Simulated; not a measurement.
## Run report: Si$_{16}$C$_{15}$ (charge +1), geometry relaxation (part 1 of 2)

Si$_{16}$C$_{15}$ (defect cell, 31 atoms in the cell, total charge +1), computed with DFT, PBE, plane waves, PAW, spin-polarised.

The structure derives from a Materials Project entry. It belongs to a series of runs on one base structure; here: C vacancy (site b), charge +1, atoms relaxed at the host's cell, started again with a moment of 3 μB.

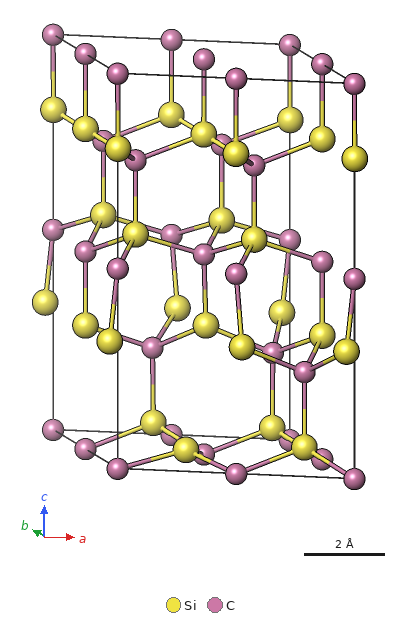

Fig. 1: The structure as given in the input (ball-and-stick view of the cell of the calculation, seen slightly off an axis). Near neighbours in the crystal (not all of them lie inside the picture): Si has 3 C at 1.84 to 1.87 Å; Si has 4 C at 1.87 to 1.93 Å; C has 4 Si at 1.84 to 1.93 Å.

## Input
```yaml
crystal:
  lattice:
    - [3.0941201761, -5.3591733614, 0.0]
    - [-6.1882403623, 5.8e-09, 0.0]
    - [0.0, 0.0, -10.1293391959]
  atoms:
    - { symbol: Si, position: [0.333738979, 0.1678880704, 0.0390009447], spin: 0.75 }
    - { symbol: Si, position: [0.8343690835, 0.1691471049, 0.058428249] }
    - { symbol: Si, position: [0.3324815833, 0.6672600456, 0.0584280555] }
    - { symbol: Si, position: [0.8343674738, 0.6672589791, 0.0584281607] }
    - { symbol: Si, position: [0.1665808901, 0.3350481078, 0.5636698602] }
    - { symbol: Si, position: [0.6680571996, 0.335047878, 0.5636700023] }
    - { symbol: Si, position: [0.1665809719, 0.833571835, 0.563669129] }
    - { symbol: Si, position: [0.6670735553, 0.834556284, 0.563030034] }
    - { symbol: Si, position: [0.5200106662, -0.0183796777, 0.3224431495], spin: 0.75 }
    - { symbol: Si, position: [0.9612012883, -0.0183808327, 0.3224427279], spin: 0.75 }
    - { symbol: Si, position: [0.520005247, 0.5404217125, 0.3224429849], spin: 0.75 }
    - { symbol: Si, position: [1.0004064542, 0.5012224795, 0.3127521131] }
    - { symbol: Si, position: [0.000406047, 0.5012220655, 0.8100598589] }
    - { symbol: Si, position: [0.499729155, 0.4998663576, 0.8091476865] }
    - { symbol: Si, position: [0.0017625456, 1.0019012037, 0.8091479618] }
    - { symbol: Si, position: [0.4997277153, 1.0018997202, 0.8091480117] }
    - { symbol: C, position: [0.8365041151, 0.1734157739, 0.2483311286] }
    - { symbol: C, position: [0.3282134832, 0.6651261412, 0.2483311138] }
    - { symbol: C, position: [0.8365010609, 0.665124026, 0.2483312651] }
    - { symbol: C, position: [0.166699015, 0.3349329079, 0.7510090083] }
    - { symbol: C, position: [0.6678240284, 0.3349298429, 0.7510089397] }
    - { symbol: C, position: [0.1666960307, 0.833804453, 0.7510088986] }
    - { symbol: C, position: [0.6670730323, 0.8345555202, 0.7539851749] }
    - { symbol: C, position: [9.80679e-05, 0.001067962, 0.5051616332] }
    - { symbol: C, position: [0.5005612826, 0.0010686694, 0.5051616989] }
    - { symbol: C, position: [0.0004061726, 0.5012225031, 0.4992655395] }
    - { symbol: C, position: [0.5005600403, 0.5015310246, 0.5051626326] }
    - { symbol: C, position: [0.5007010098, 0.501812498, 0.9987439127] }
    - { symbol: C, position: [1.000406133, 0.5012222691, 0.9995297498] }
    - { symbol: C, position: [0.5007017485, 1.0009267295, 0.9987447223] }
    - { symbol: C, position: [0.999815052, 1.00092613, 0.9987448153] }
  host:
    lattice:
      - [3.0941201812, -2.9e-09, 0.0]
      - [-1.5470600881, 2.6795866807, 0.0]
      - [0.0, 0.0, 10.1293391959]
    atoms:
      - { symbol: Si, position: [0.6666666667, 0.3333333333, 0.9378441878] }
      - { symbol: Si, position: [0.3333333333, 0.6666666667, 0.4378441878] }
      - { symbol: Si, position: [0.0, 0.0, 0.6878995565] }
      - { symbol: Si, position: [0.0, 0.0, 0.1878995565] }
      - { symbol: C, position: [0.6666666667, 0.3333333333, 0.7498074458] }
      - { symbol: C, position: [0.3333333333, 0.6666666667, 0.2498074458] }
      - { symbol: C, position: [0.0, 0.0, 0.5004478099] }
      - { symbol: C, position: [0.0, 0.0, 0.0004478099] }
total_charge: 1
basis:
  ecutwfc: 420
  xc_grid: 2
kpoints:
  mp_grid: { grid: [1, 1, 1], shift: [0.0, 0.0, 0.0] }
hamiltonian:
  xc: pbe
scf:
  occupations: { method: gaussian, width: 0.01 }
output:
  forces: true
  stress: false
  eigenvalues: true
  populations: true
  charged_corrections:
    defect_position: [0.33333333, 0.16666667, 0.25019255]
    epsilon: [[10.3446, 0.0, 0.0], [0.0, 10.3446, 0.0], [0.0, 0.0, 11.026]]
magnetization:
  spin_polarized: true
relax:
  adjacent_minimum: "off"
  f_tol: 0.025
  max_steps: 45
```

Run on 4 threads of Arm Neoverse V2, 24 GiB of memory available, shared host.

Launched with:
```bash
dft run input.yaml --threads 4 --pin off --max-ram 8192MiB --backend cpu --events-out ev --progress --plain --runs-dir out
```

## What the program printed
```
Warning: the atoms were moved onto the symmetric positions of the space group found under crystal.symmetry.tolerance 1.0e-5 (fractional; no operation is sought that the atoms, as they stand in a round, miss by more than twice it, and no atom is moved by as much as it), and the run uses the moved positions. Before a round's move an operation carried an atom to 3.77e-5 Å from where it should land, the largest such distance. Atom 10 (counting from 0) moved farthest, by 2.17e-5 Å; the longest move in fractions of the cell, of whichever atom, is 0.48 of the tolerance, in 1 round. To run the atoms as typed, lower crystal.symmetry.tolerance until the operations that they miss are no longer found, or set crystal.symmetry.detect: false (a key that needs symmetry detection or time reversal refuses this as the deck is read). The positions used, in the order of the run's atom list: position: [0.33373954174408604, 0.16788874572688173, 0.0390009447]; position: [0.8343685444607527, 0.16914675116021505, 0.05842815506666667]; position: [0.33248153631075267, 0.6672597430102151, 0.05842815506666667]; position: [0.8343685444607527, 0.6672597430102151, 0.05842815506666667]; position: [0.16658077802741936, 0.3350475094435484, 0.5636696638333333]; position: [0.6680570691774194, 0.3350475094435484, 0.5636696638333333]; position: [0.16658077802741936, 0.8335712182935484, 0.5636696638333333]; position: [0.6670728750774193, 0.8345554123935484, 0.563030034]; position: [0.520008003094086, -0.018379715623118267, 0.3224429541]; position: [0.961202619044086, -0.01837971562311829, 0.3224429541]; position: [0.520008003094086, 0.5404256684268818, 0.3224429541]; position: [1.0004062084107526, 0.5012220790602151, 0.3127521131]; position: [0.00040620841075269805, 0.5012220790602151, 0.8100598589]; position: [0.49972817626075267, 0.499866014760215, 0.8091478866666667]; position: [0.0017622727107526833, 1.001900111210215, 0.8091478866666667]; position: [0.49972817626075267, 1.001900111210215, 0.8091478866666667]; position: [0.8365027626774194, 0.17341518759354838, 0.24833116916666667]; position: [0.32821309987741937, 0.6651255247935484, 0.24833116916666667]; position: [0.8365027626774194, 0.6651255247935484, 0.24833116916666667]; position: [0.1666972970274193, 0.3349309904435484, 0.7510089488666667]; position: [0.6678240311774194, 0.3349309904435484, 0.7510089488666667]; position: [0.1666972970274193, 0.8338042562935484, 0.7510089488666667]; position: [0.6670728750774194, 0.8345554123935484, 0.7539851749]; position: [9.76851107526941e-5, 0.0010678174102150542, 0.5051619882333334]; position: [0.5005604700607527, 0.0010678174102150542, 0.5051619882333334]; position: [0.0004062084107527127, 0.5012220790602151, 0.4992655395]; position: [0.5005604700607527, 0.5015306023602151, 0.5051619882333334]; position: [0.5007016192440861, 0.5018129007268818, 0.9987444834333333]; position: [1.0004062084107528, 0.5012220790602151, 0.9995297498]; position: [0.5007016192440861, 1.0009266682268816, 0.9987444834333333]; position: [0.999815386744086, 1.0009266682268816, 0.9987444834333333]; The lattice was moved too: crystal.lattice keeps the space group found at crystal.symmetry.tolerance 1.0e-5 only nearly: the operation that it misses by the most changes a squared length by the fraction 1.28e-11. The run uses the lattice that is a stretch of the typed one, with no rotation, onto the one that keeps every operation to a double's rounding (on a very oblique basis the stretch itself rounds by more); the deck's lattice vector that moved farthest moved by 2.09e-11 Å. To run the lattice as typed, set crystal.symmetry.detect: false, as for the atoms. crystal.lattice made exact, in Å and degrees: [[3.094120176120449, -5.359173361395819, 0.0], [-6.188240362313845, 5.815618772728547e-9, 0.0], [0.0, 0.0, -10.1293391959]]. Pasted over the deck's crystal.lattice, beside positions in fractional coordinates, it runs the same cell (given as lengths and angles, that cell in the form's own orientation, a rigid turn of the misfit's size from the one run here, for which a checkpoint.post_process_only pass over this run's state can be refused: where this run relaxes nothing, give such a pass this deck's own crystal.lattice, as typed; behind a relaxation, as crystal.lattice, the state's own cell, identity.cell in its checkpoint.json), and a matrix so pasted ends this notice, except on a very skew basis of the lattice, where the rounding of the pasted numbers themselves can read as a misfit: the cell is then moved again, and that move is told again. The lattice as run is in this notice's lattice.as_run_ang field (Run.prep()["deck_notices"] in Python, the deck_notice line of an events file, deck_notices of dft run --dry-run=json, or deck_notices in record.json in the deck's checkpoint.write directory).
Engine: dft, aarch64-unknown-linux-gnu
Pseudopotentials: kind: paw
Pseudopotential: Si, paw, valence charge 4, recommended cutoff 420 eV (normal), Si.paw
Pseudopotential: C, paw, valence charge 4, recommended cutoff 420 eV (normal), C.paw
Functional definition: PBE
  parameter kappa = 0.804
  parameter beta = 0.06672455060314922
  exchange = pbe_x(kappa = kappa, mu = beta*pi^2/3)
  correlation = pbe_c(beta = beta)
Crystal: 31 atoms, lattice volume = 335.928 Å³
Basis set: ecut = 420 eV, 6603 PW (Γ), exchange–correlation on 90×90×144 points (8 copies of the dense FFT grid, shifted against one another)
Bands: 94, of which v1, the nominal top of the filled ones, is band 62 counted from 1 (61 counted from 0)
Symmetry: 6 space group operations
Space group: P3m1 (ITA 156), of the structure as read, at distance tolerance 7.0e-5 Å
Magnetic group: BNS 156.49 (UNI 1279), of the structure as read, at distance tolerance 7.0e-5 Å
k-points: 1
Non-local potential: Si, projectors of the file, l = 0: 2, l = 1: 2, l = 2: 2
Non-local potential: C, projectors of the file, l = 0: 2, l = 1: 2, l = 2: 1
PAW form: soft (Blöchl's): semilocal exchange-correlation on the pseudo side does not see the compensation charge
PAW one-centre angular grid: Si, 110 points (default); XC on 64 Gauss nodes
PAW one-centre angular grid: C, 110 points (default); XC on 64 Gauss nodes
Initial density: superposition of atomic densities (chi_scale 0.1, normalization cell)
Starting moments: Σ|m| = 3 μB on 4 of 31 sites
Initial wavefunctions: pseudopotential atomic-orbital guess
Functional: x = pbe(κ = 0.804, μ = 0.2195149727645171), c = pbe(β = 0.06672455060314922)
SCF iter   1: F=—  HF=-13970.041279 eV  |F-HF|=—  |Δ(HF+E_count)|=         —  Δρ=8.25e-2 (↑8.25e-2 ↓8.23e-2)  dr2=1.17e2  dr2_m=1.68e-1  M=1.000 μB ∫|m|=1.173 μB  β_m=0.30  ethr=3.10e-3  ⟨swp⟩=6.0  Hψ=805  notcnv=0  defer=28
preconditioner: auto → Resta (q_TF=auto, 2.308 Å⁻¹)  ε∞=4.4  [insulator: Δε(μ)=0.268 eV  Ē_g=12.208 eV  σ=0.010 eV  W_gap=1.00  n_scr=66 (ndim 8)  ℏωp=22.5 eV  f_vac=0.000  D(μ)=0.00/eV (n_scr^D=0)  ε∞_Penn≈4.4]
spin=Collinear: Resta preconditioning applied to the charge; magnetization (m = ρ↑ − ρ↓) channel mixes plain (no charge-response kernel on spin).
SCF iter   2: F=—  HF=-13944.893777 eV  |F-HF|=—  |Δ(HF+E_count)|=    2.51e1  Δρ=4.59e-2 (↑4.59e-2 ↓4.58e-2)  dr2=3.62e1  dr2_m=8.84e-2  M=1.000 μB ∫|m|=1.164 μB  β_m=0.30  ethr=3.10e-3  ⟨swp⟩=3.0  Hψ=360  notcnv=0  defer=54
SCF iter   3: F=—  HF=-13934.705217 eV  |F-HF|=—  |Δ(HF+E_count)|=    1.02e1  Δρ=1.73e-2 (↑1.61e-2 ↓1.73e-2)  dr2=2.14e0  dr2_m=4.77e-2  M=1.000 μB ∫|m|=1.162 μB  β_m=0.30  ethr=3.10e-3  ⟨swp⟩=3.0  Hψ=362  notcnv=0  defer=54
SCF iter   4: F=—  HF=-13934.468183 eV  |F-HF|=—  |Δ(HF+E_count)|=   2.37e-1  Δρ=5.52e-3 (↑4.81e-3 ↓5.52e-3)  dr2=1.89e-1  dr2_m=2.55e-2  M=1.000 μB ∫|m|=1.148 μB  β_m=0.30  ethr=1.74e-3  ⟨swp⟩=2.0  Hψ=229  notcnv=0  defer=54
SCF iter   5: F=—  HF=-13934.527929 eV  |F-HF|=—  |Δ(HF+E_count)|=   5.97e-2  Δρ=2.61e-3 (↑2.61e-3 ↓2.58e-3)  dr2=2.03e-2  dr2_m=1.44e-2  M=1.000 μB ∫|m|=1.142 μB  β_m=0.30  ethr=1.54e-4  ⟨swp⟩=2.5  Hψ=230  notcnv=0  defer=54
SCF iter   6: F=—  HF=-13934.550295 eV  |F-HF|=—  |Δ(HF+E_count)|=   2.24e-2  Δρ=1.76e-3 (↑1.66e-3 ↓1.76e-3)  dr2=3.40e-3  dr2_m=8.16e-3  M=1.000 μB ∫|m|=1.137 μB  β_m=0.30  ethr=1.65e-5  ⟨swp⟩=2.5  Hψ=264  notcnv=0  defer=54
SCF iter   7: F=—  HF=-13934.560931 eV  |F-HF|=—  |Δ(HF+E_count)|=   1.06e-2  Δρ=1.27e-3 (↑1.26e-3 ↓1.27e-3)  dr2=7.48e-4  dr2_m=4.67e-3  M=1.000 μB ∫|m|=1.138 μB  β_m=0.30  ethr=2.76e-6  ⟨swp⟩=2.0  Hψ=295  notcnv=0  defer=54
Mixer restart at iter 7: flushing history
spin-set hold released at iteration 7 (site moments contracting): the magnetisation degrees of freedom join the quasi-Newton model from the next iteration; the mixer history was flushed
SCF iter   8: F=—  HF=-13934.565920 eV  |F-HF|=—  |Δ(HF+E_count)|=   4.99e-3  Δρ=9.62e-4 (↑9.62e-4 ↓9.57e-4)  dr2=3.78e-4  dr2_m=2.70e-3  M=1.000 μB ∫|m|=1.140 μB  β_m=0.65  ethr=6.08e-7  ⟨swp⟩=2.0  Hψ=260  notcnv=0  defer=54
SCF iter   9: F=—  HF=-13934.573074 eV  |F-HF|=—  |Δ(HF+E_count)|=   7.15e-3  Δρ=1.06e-4 (↑1.06e-4 ↓1.04e-4)  dr2=1.53e-5  dr2_m=3.19e-5  M=1.000 μB ∫|m|=1.167 μB  β_m=0.76  ethr=3.07e-7  ⟨swp⟩=3.0  Hψ=386  notcnv=0  defer=54
SCF iter  10: F=—  HF=-13934.573132 eV  |F-HF|=—  |Δ(HF+E_count)|=   5.77e-5  Δρ=3.74e-5 (↑3.74e-5 ↓3.52e-5)  dr2=3.26e-6  dr2_m=3.48e-6  M=1.000 μB ∫|m|=1.170 μB  β_m=0.87  ethr=1.25e-8  ⟨swp⟩=13.5  Hψ=1273  notcnv=0
SCF iter  11: F=—  HF=-13934.573137 eV  |F-HF|=—  |Δ(HF+E_count)|=   5.44e-6  Δρ=5.85e-6 (↑5.85e-6 ↓3.91e-6)  dr2=3.23e-7  dr2_m=4.01e-8  M=1.000 μB ∫|m|=1.171 μB  β_m=0.89  ethr=2.65e-9  ⟨swp⟩=5.5  Hψ=653  notcnv=0
SCF iter  12: F=-13934.573137 eV  HF=-13934.573137 eV  |F-HF|=8.50e-9  |Δ(HF+E_count)|=   6.49e-8  Δρ=1.62e-6 (↑1.39e-6 ↓1.62e-6)  dr2=3.01e-8  dr2_m=2.79e-9  M=1.000 μB ∫|m|=1.171 μB  ethr=2.63e-10  ⟨swp⟩=2.5  Hψ=362  notcnv=0
SCF 1 converged in 12 iterations: F = -13934.573137 eV  dr2 = 3.01e-8
  greatest PAW one-centre occupation: 0.627 electrons in one spin orbital (limit 2), on the C atom at site 25 (counted from 0), in its partial waves of l = 0
relax step   1: F+E_penalty+E_count = -13934.57313707 eV  Δ(F+E_penalty+E_count) = +0.000e0 eV  max|allowed force component| = 2.329e-3 eV/Å  Δτ_max = 0.0000 Å  (12 SCF iters, dr2 threshold 1.56e-5 eV, accepted)
Initial density: handed on by an earlier stage of this run
Starting moments: Σ|m| = 3 μB on 4 of 31 sites; this step starts from the density that it was given
Initial wavefunctions: those handed on with the density
iter 1 solved again at ethr=2.41e-11 eV; its pass at ethr=3.10e-3 eV (dr2=2.97e-8 eV) is discarded
SCF iter   1: F=—  HF=-13934.573137 eV  |F-HF|=—  |Δ(HF+E_count)|=         —  Δρ=1.61e-6 (↑1.39e-6 ↓1.61e-6)  dr2=3.02e-8  dr2_m=2.81e-9  M=1.000 μB ∫|m|=1.171 μB  β_m=0.30  ethr=2.41e-11  ⟨swp⟩=1.0  Hψ=452  notcnv=0
preconditioner: auto → Resta (q_TF=auto, 2.308 Å⁻¹)  ε∞=5.3  [insulator: Δε(μ)=0.385 eV  Ē_g=10.882 eV  σ=0.010 eV  W_gap=1.00  n_scr=66 (ndim 8)  ℏωp=22.5 eV  f_vac=0.000  D(μ)=0.00/eV (n_scr^D=0)  ε∞_Penn≈5.3]
spin=Collinear: Resta preconditioning applied to the charge; magnetization (m = ρ↑ − ρ↓) channel mixes plain (no charge-response kernel on spin).
iter 2 did not close the SCF: its close was put off for a magnetic moment that had not settled (scf_convergence_deferred on its scf_iter line)
SCF iter   2: F=-13934.573137 eV  HF=-13934.573137 eV  |F-HF|=1.43e-9  |Δ(HF+E_count)|=   1.17e-9  Δρ=1.10e-6 (↑9.56e-7 ↓1.10e-6)  dr2=1.12e-8  dr2_m=1.65e-9  M=1.000 μB ∫|m|=1.171 μB  β_m=0.55  ethr=2.41e-11  ⟨swp⟩=3.0  Hψ=375  notcnv=0
iter 3 did not close the SCF: its close was put off for a magnetic moment that had not settled (scf_convergence_deferred on its scf_iter line)
SCF iter   3: F=-13934.573137 eV  HF=-13934.573137 eV  |F-HF|=9.13e-10  |Δ(HF+E_count)|=   5.62e-9  Δρ=3.66e-7 (↑3.66e-7 ↓3.56e-7)  dr2=1.23e-9  dr2_m=2.08e-10  M=1.000 μB ∫|m|=1.170 μB  β_m=0.78  ethr=9.13e-12  ⟨swp⟩=1.0  Hψ=435  notcnv=0
SCF iter   4: F=-13934.573137 eV  HF=-13934.573137 eV  |F-HF|=0.00e0  |Δ(HF+E_count)|=   1.26e-9  Δρ=4.51e-8 (↑4.51e-8 ↓4.08e-8)  dr2=2.49e-11  dr2_m=2.18e-12  M=1.000 μB ∫|m|=1.170 μB  ethr=1.00e-12  ⟨swp⟩=1.0  Hψ=454  notcnv=0
SCF 2 converged in 4 iterations: F = -13934.573137 eV  dr2 = 2.49e-11
relax step   2: F+E_penalty+E_count = -13934.57313709 eV  Δ(F+E_penalty+E_count) = -1.687e-8 eV  max|allowed force component| = 2.343e-3 eV/Å  Δτ_max = 0.0000 Å  (4 SCF iters, accepted)
```

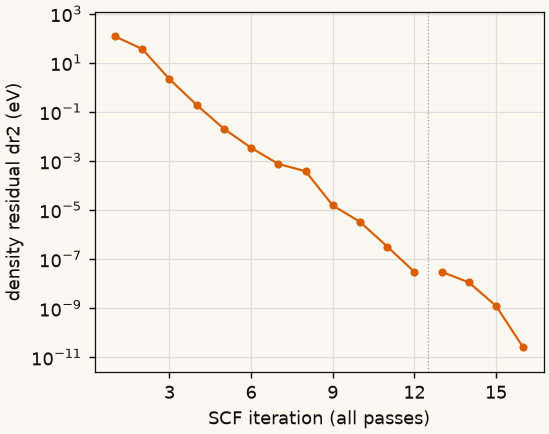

Fig. 2: Convergence of the self-consistent field: density residual dr2 against the SCF iteration. The dotted lines part the SCF passes of the relaxation: geometry steps, rejected trials and re-solves on a re-selected basis. The passes take 12 and 4 iterations.

```
SCF converged after 4 iterations
Magnetization: 1.0000 μB (62.0000 up, 61.0000 down)
Absolute magnetization: 1.1744 μB (∫|ρ↑−ρ↓|, with the PAW one-centre terms)
Spin contamination: 0.0036 ħ² per cell (⟨S²⟩ above its minimum at these occupations)
Per-site moments (μB) at R_I (Å): [(0.026173052049800315, 0.7571137517097751), (0.002780534229453942, 0.7742576993195331), (0.002780534229453935, 0.7742576993195326), (0.002780534229453956, 0.7742576993195334), (0.0038299274031653244, 0.7777367827460377), (0.0038299274031653096, 0.7777367827460379), (0.003829927403165358, 0.7777367827460377), (0.0055798604336288, 0.7748939700146129), (0.008993610095445316, 0.7682911375170698), (0.008993610095445316, 0.7682911375170698), (0.008993610095445276, 0.7682911375170698), (0.007151531042345396, 0.7730458310282442), (0.00509130779044706, 0.7755226436479505), (0.0012217606428540943, 0.7749540786550356), (0.0012217606428541199, 0.7749540786550354), (0.0012217606428540793, 0.7749540786550354), (0.016795037126180218, 0.7699043932797485), (0.016795037126180176, 0.7699043932797482), (0.016795037126180194, 0.7699043932797484), (-0.0028423639518680784, 0.7752711391006739), (-0.0028423639518680897, 0.7752711391006742), (-0.0028423639518680485, 0.7752711391006748), (0.055087907659132775, 0.7749540786550354), (0.004155570623263804, 0.7682911375170698), (0.0041555706232638484, 0.7682911375170698), (0.02271666538940222, 0.7793188262454912), (0.004155570623263849, 0.7682911375170698), (0.007886526991879578, 0.7571137517097751), (0.02111564603255095, 0.7742576993195326), (0.00788652699187955, 0.7571137517097752), (0.007886526991879568, 0.7571137517097752)]
Free energy (F): -13934.573137 eV
Harris-Foulkes:  -13934.573137 eV  (|F-HF|=0.00e0)
Internal energy: -13934.573137 eV  (E = F + TS)
E sigma→0 (E₀):  -13934.573137 eV
Fermi energy:    10.455172 eV
--- Per-component energies (eV) ---
  E_band       = 421.445652
  E_kinetic    = 2097.616231
  E_local      = -1908.791779  (includes V_loc(G=0)·N_el)
  E_nonlocal   = 785.454793
  E_hartree    = 630.840728
  E_xc         = -1623.044379
  E_vxc        = -1668.754360  (∫ρ·V_xc dr)
  E_paw        = -9697.755416  (= ΣΔE_a)
  E_vpaw       = -145.760895  (= ΣTr[D̂ρ^β])
  E_aug_tail   = 0.000202  (compensation charges beyond the density's cutoff)
  E_ewald      = -4218.893519
  E_smearing   = -0.000000  (= −TS)
  E_closure    = 0.000000  (closes the sum)
  E_deformation_potential = 17.447275  (in the stress; not in F)
  Σ components = -13934.573137   (vs F -13934.573137, Δ=0.00e0)
```

Run time: the PBE relaxation behind this (31 atoms in its input) needed 4.1 s (wall time) on 4 threads of Arm Neoverse V2. The machine was shared, so the time is rough. The program was a development build.
